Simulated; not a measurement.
**AlCl (aluminium monochloride): a chain of runs**

Aim: a structure relaxation (singlet AlCl, CCSD/def2-mTZVP), then the harmonic vibrations (singlet AlCl, CCSD/def2-mTZVP), then the energy (singlet AlCl, CCSD(T)/STO-3G), then a single-point energy (doublet AlCl+, UCCSD(T)/STO-3G), then a geometry optimisation (doublet AlCl+, UCCSD/def2-mTZVP) of AlCl. 

Program for the calculation: unnamed code.

**Experimental background.**

From Huber and Herzberg, Constants of Diatomic Molecules, for the gas: bond length 2.13011 Å; harmonic wavenumber 481.3 cm⁻¹.

The runs below are set against these values where they give the same quantity.

**1. Starting point**

The species is AlCl (2 atoms), meant as a singlet with charge 0. SMILES: `[Al][Cl]`. All atoms were displaced at random from a relaxed shape. The run starts from this shape.

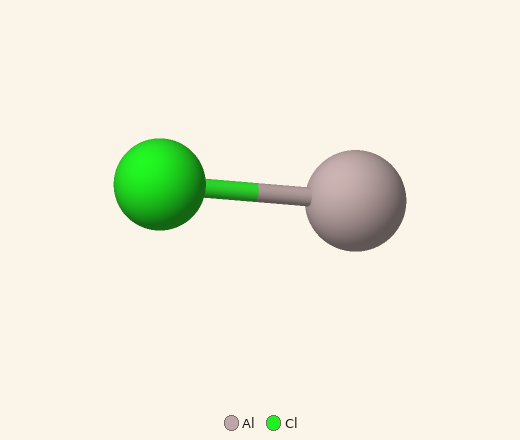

The structure, seen from a chosen angle (aluminium light grey, chlorine green).

**2. A structure relaxation at CCSD/def2-mTZVP (run 1)**

run.yaml reads:

```yaml
crystal:
  periodic: [false, false, false]
  atoms:
    - {symbol: Al, position_ang: [-0.043479, -0.022346, 0.003833]}
    - {symbol: Cl, position_ang: [0.086441, -0.026365, 2.199561]}
basis:
  gaussian:
    orbitals: def2-mTZVP
correlation:
  method: ccsd
scf:
  omitted_lower_state_checks: [cluster_reference]
relax: {}
```

Command:

```bash
dft run run.yaml --threads 1 --pin off --max-ram 2610MiB --events-out events.jsonl --progress --plain --runs-dir runs
```

Log:

```text
Warning: RAYON_NUM_THREADS=1 ignored (pool sized by the plan → 1); use --threads N
The last accepted step is kept in runs//last_step.txt (removed where the run ends without a failure and the disk answers)
[... 11 lines left out ...]
10 core orbitals not correlated: weight in the atoms' cores, before any rotation towards them, 1.000 or more for the frozen orbitals, at most 0.000 for the correlated occupied ones
[... 52 lines left out ...]
10 core orbitals not correlated: weight in the atoms' cores, before any rotation towards them, 1.000 or more for the frozen orbitals, at most 0.000 for the correlated occupied ones
[... 32 lines left out ...]
Dipole moment:    -0.026299     0.000814    -0.444477 e Å
Checks for a lower state left out: cluster_reference
```

Run time: 3.3 s. Hardware: 1 thread of Arm Neoverse V1, shared host.

Steps, from the record of the run:

| step | energy from the first frame kept (eV) | largest force (eV/Å) |
| --- | --- | --- |
| 1 | 0.0000 | 0.5321 |
| 2 | -0.0111 | 0.1966 |
| 3 | -0.0127 | 0.0154 |
| 4 | -0.0127 | 0.0042 |

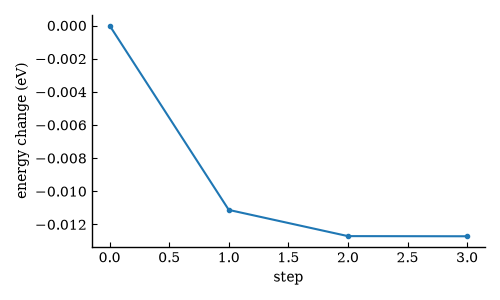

Energy along the run.

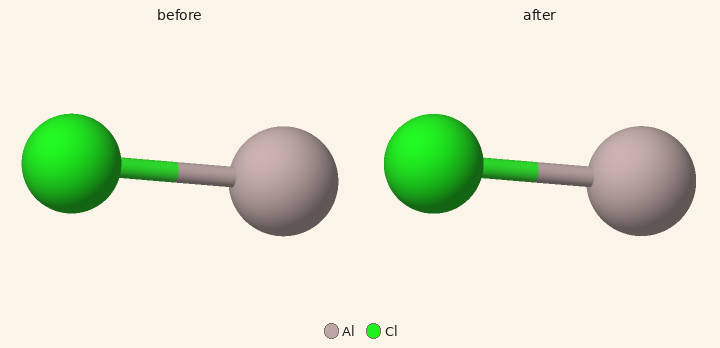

Before and after, at one scale.

After the run. Bond lengths: Al1–Cl2 2.154 Å.

**3. The harmonic vibrations at CCSD/def2-mTZVP (run 2)**

input.yaml reads:

```yaml
crystal:
  periodic: [false, false, false]
  atoms:
    - {symbol: Al, position_ang: [-0.042124, -0.022388, 0.026734]}
    - {symbol: Cl, position_ang: [0.085086, -0.026323, 2.176660]}
basis:
  gaussian:
    orbitals: def2-mTZVP
phonons:
  amplitude: 0.02
correlation:
  method: ccsd
scf:
  omitted_lower_state_checks: [cluster_reference]
```

Command:

```bash
dft run input.yaml --threads 1 --pin off --max-ram 2610MiB --events-out events.jsonl --progress --plain --runs-dir runs
```

Log:

```text
Warning: RAYON_NUM_THREADS=1 ignored (pool sized by the plan → 1); use --threads N
[... 11 lines left out ...]
10 core orbitals not correlated: weight in the atoms' cores, before any rotation towards them, 1.000 or more for the frozen orbitals, at most 0.000 for the correlated occupied ones
[... 114 lines left out ...]
10 core orbitals not correlated: weight in the atoms' cores, before any rotation towards them, 1.000 or more for the frozen orbitals, at most 0.000 for the correlated occupied ones
[... 97 lines left out ...]
Dipole moment:    -0.026299     0.000814    -0.444477 e Å
[... 1 line left out ...]
Checks for a lower state left out: cluster_reference
```

Run time: 7.8 s. Hardware: 1 thread of Arm Neoverse V1, shared host.

**4. The energy at CCSD(T)/STO-3G (run 3)**

input.yaml reads:

```yaml
crystal:
  periodic: [false, false, false]
  atoms:
    - {symbol: Al, position_ang: [-0.042124, -0.022388, 0.026734]}
    - {symbol: Cl, position_ang: [0.085086, -0.026323, 2.176660]}
basis:
  gaussian: {orbitals: STO-3G}
correlation: {method: ccsd_t}
scf: {omitted_lower_state_checks: [cluster_reference]}
output: {orbitals: {seedname: orbitals}}
```

Command:

```bash
dft run input.yaml --threads 1 --pin off --max-ram 2610MiB --events-out events.jsonl --progress --plain --runs-dir runs
```

Log (excerpt; [...] marks lines left out):

```text
Warning: RAYON_NUM_THREADS=1 ignored (pool sized by the plan → 1); use --threads N
Functional definition: HF
  name "HF"
[...]
186 factors; integrals over basis functions are off by at most 9.3e-6 eV
[...]
mean field -18875.36641530 eV, -693.6569215793 hartree, gradient 6.9e-6 eV, S^2 0.000000; 0 other end points of the search recorded, 0 dependent functions left out
10 core orbitals not correlated: weight in the atoms' cores, before any rotation towards them, 1.000 or more for the frozen orbitals, at most 0.000 for the correlated occupied ones
reference -18875.36641530 eV, -693.6569215793 hartree; 5, 5 occupied and 3, 3 virtual orbitals, 186 factors
second order -0.66552284 eV of doubles, -0.00000000 eV of singles
cycle   1  -0.87154215 eV  change   -2.1e-1 eV  update   5.7e-2
[...]
cycle   8  -1.03278618 eV  change   -8.7e-6 eV  update   1.7e-6
perturbative correction -0.01676230 eV, -0.0006160032 hartree
Total energy: -18876.41596377 eV, -693.6954917744 hartree
Checks for a lower state left out: cluster_reference
```

Wall time 0.12 s (1 thread of Arm Neoverse V1, shared host).

**5. The doublet cation: a single-point energy at UCCSD(T)/STO-3G (run 4)**

molecule.yaml reads:

```yaml
crystal:
  periodic: [false, false, false]
  atoms:
    - {symbol: Al, position_ang: [-0.042124, -0.022388, 0.026734]}
    - {symbol: Cl, position_ang: [0.085086, -0.026323, 2.176660]}
basis:
  gaussian: {orbitals: STO-3G}
correlation: {method: ccsd_t}
total_charge: 1
magnetization: {spin_polarized: true, initial_magnetization: 1}
scf: {omitted_lower_state_checks: [cluster_reference]}
```

Command:

```bash
dft run molecule.yaml --threads 1 --pin off --max-ram 2610MiB --events-out events.jsonl --progress --plain --runs-dir runs
```

Log (excerpt; [...] marks lines left out):

```text
Warning: RAYON_NUM_THREADS=1 ignored (pool sized by the plan → 1); use --threads N
Functional definition: HF
  name "HF"
[...]
186 factors; integrals over basis functions are off by at most 9.4e-6 eV
[...]
mean field -18869.70396196 eV, -693.4488302575 hartree, gradient 6.3e-6 eV, S^2 0.769335; 3 other end points of the search recorded, 0 dependent functions left out
10 core orbitals not correlated: weight in the atoms' cores, before any rotation towards them, 1.000 or more for the frozen orbitals, at most 0.000 for the correlated occupied ones
reference -18869.70396196 eV, -693.4488302575 hartree; 5, 4 occupied and 3, 4 virtual orbitals, 186 factors
second order -0.52660726 eV of doubles, -0.00000000 eV of singles
cycle   1  -0.65489409 eV  change   -1.3e-1 eV  update   6.2e-2
[...]
cycle  11  -0.82573023 eV  change    1.5e-6 eV  update   3.8e-6
perturbative correction -0.04137183 eV, -0.0015203869 hartree
Total energy: -18870.57106403 eV, -693.4806956706 hartree
Checks for a lower state left out: cluster_reference
```

Run time: 0.26 s. Hardware: 1 thread of Arm Neoverse V1, shared host.

**6. The doublet cation: a geometry optimisation at UCCSD/def2-mTZVP (run 5)**

job.yaml reads:

```yaml
crystal:
  periodic: [false, false, false]
  atoms:
    - {symbol: Al, position_ang: [-0.042124, -0.022388, 0.026734]}
    - {symbol: Cl, position_ang: [0.085086, -0.026323, 2.176660]}
basis:
  gaussian: {orbitals: def2-mTZVP}
total_charge: 1
magnetization: {spin_polarized: true, initial_magnetization: 1}
correlation: {method: ccsd}
scf: {omitted_lower_state_checks: [cluster_reference]}
relax: {}
```

Command:

```bash
dft run job.yaml --threads 1 --pin off --max-ram 2610MiB --events-out events.jsonl --progress --plain --runs-dir runs
```

Log:

```text
Warning: RAYON_NUM_THREADS=1 ignored (pool sized by the plan → 1); use --threads N
The last accepted step is kept in runs//last_step.txt (removed where the run ends without a failure and the disk answers)
[... 13 lines left out ...]
10 core orbitals not correlated: weight in the atoms' cores, before any rotation towards them, 1.000 or more for the frozen orbitals, at most 0.000 for the correlated occupied ones
[... 61 lines left out ...]
10 core orbitals not correlated: weight in the atoms' cores, before any rotation towards them, 1.000 or more for the frozen orbitals, at most 0.000 for the correlated occupied ones
[... 39 lines left out ...]
Dipole moment:    -0.073767     0.002282    -1.246702 e Å
Checks for a lower state left out: cluster_reference
```

It took 7.8 s on 1 thread of Arm Neoverse V1, shared host; peak memory 0.12 GiB.

Step by step:

| step | energy from the first frame kept (eV) | largest force (eV/Å) |
| --- | --- | --- |
| 1 | 0.0000 | 1.7679 |
| 2 | -0.1121 | 0.5390 |
| 3 | -0.1187 | 0.2430 |
| 4 | -0.1201 | 0.0049 |

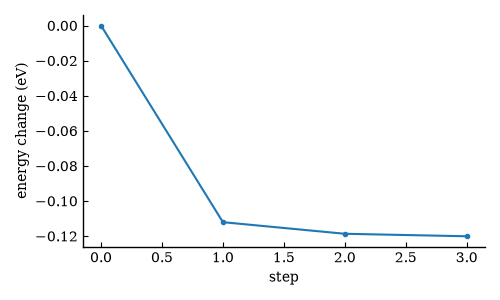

Energy along the run.

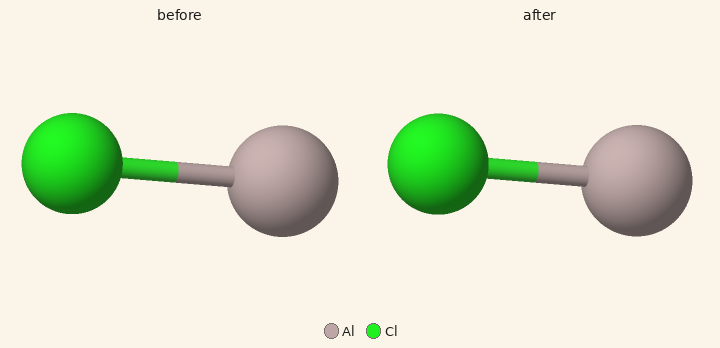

Before and after, at one scale.

After the run. Bond lengths: Al1–Cl2 2.032 Å.

**7. What came out**

| quantity | value |
| --- | --- |
| run 1, CCSD/def2-mTZVP: total energy at the end | -701.69233 Eh |
| run 1, CCSD/def2-mTZVP: dipole moment (correlated density) | 2.14 D |
| run 1, CCSD/def2-mTZVP: correlation energy (10 core orbitals frozen) | -202.2 mEh |
| run 1, CCSD/def2-mTZVP: bond length | 2.154 Å |
| run 1, CCSD/def2-mTZVP: T1 diagnostic | 0.013 |
| run 2, CCSD/def2-mTZVP: largest force on an atom | 0.004 eV/Å |
| run 2, CCSD/def2-mTZVP: harmonic wavenumber | 475 cm⁻¹ |
| run 2, CCSD/def2-mTZVP: zero-point energy | 2.8 kJ/mol |
| run 3, CCSD(T)/STO-3G: total energy | -693.69549 Eh |
| run 3, CCSD(T)/STO-3G: HOMO energy (Hartree–Fock orbitals) | -5.98 eV |
| run 3, CCSD(T)/STO-3G: LUMO energy (Hartree–Fock orbitals) | 8.60 eV |
| run 3, CCSD(T)/STO-3G: HOMO–LUMO gap (Hartree–Fock orbitals) | 14.58 eV |
| run 3, CCSD(T)/STO-3G: correlation energy (10 core orbitals frozen) | -38.6 mEh |
| run 3, CCSD(T)/STO-3G: (T) correction | -0.62 mEh |
| run 3, CCSD(T)/STO-3G: T1 diagnostic | 0.008 |
| doublet cation, run 4: total energy | -693.48070 Eh |
| doublet cation, run 4: correlation energy (10 core orbitals frozen) | -31.9 mEh |
| doublet cation, run 4: (T) correction | -1.52 mEh |
| doublet cation, run 4: ⟨S²⟩ of the reference determinant | 0.769 |
| doublet cation, run 4: T1 diagnostic | 0.023 |
| doublet cation, run 5: total energy at the end | -701.35949 Eh |
| doublet cation, run 5: correlation energy (10 core orbitals frozen) | -174.5 mEh |
| doublet cation, run 5: bond length | 2.032 Å |
| doublet cation, run 5: ⟨S²⟩ of the reference determinant | 0.755 |
| doublet cation, run 5: T1 diagnostic | 0.018 |
| vertical ionisation energy (to the doublet cation), CCSD(T)/STO-3G | 5.845 eV |
| adiabatic ionisation energy (to the doublet cation, no zero-point term), CCSD/def2-mTZVP | 9.057 eV |

At CCSD(T)/STO-3G: the vertical ionisation energy comes to 5.84 eV (564 kJ/mol). In a minimal basis such a difference can be off by several eV, whatever the method. At CCSD/def2-mTZVP: the adiabatic ionisation energy (to the doublet cation, no zero-point term) is 9.06 eV (209 kcal/mol). The optimisation (run 1, CCSD/def2-mTZVP) took 3 steps and changed the energy by -0.013 eV. The one mode (run 2, CCSD/def2-mTZVP) is real, so the shape is a minimum at this level. At CCSD/def2-mTZVP: Experiment gives 481 cm⁻¹ for the harmonic wavenumber (Huber and Herzberg, Constants of Diatomic Molecules), so the computed value is 6 cm⁻¹ (1.2 %) too low.
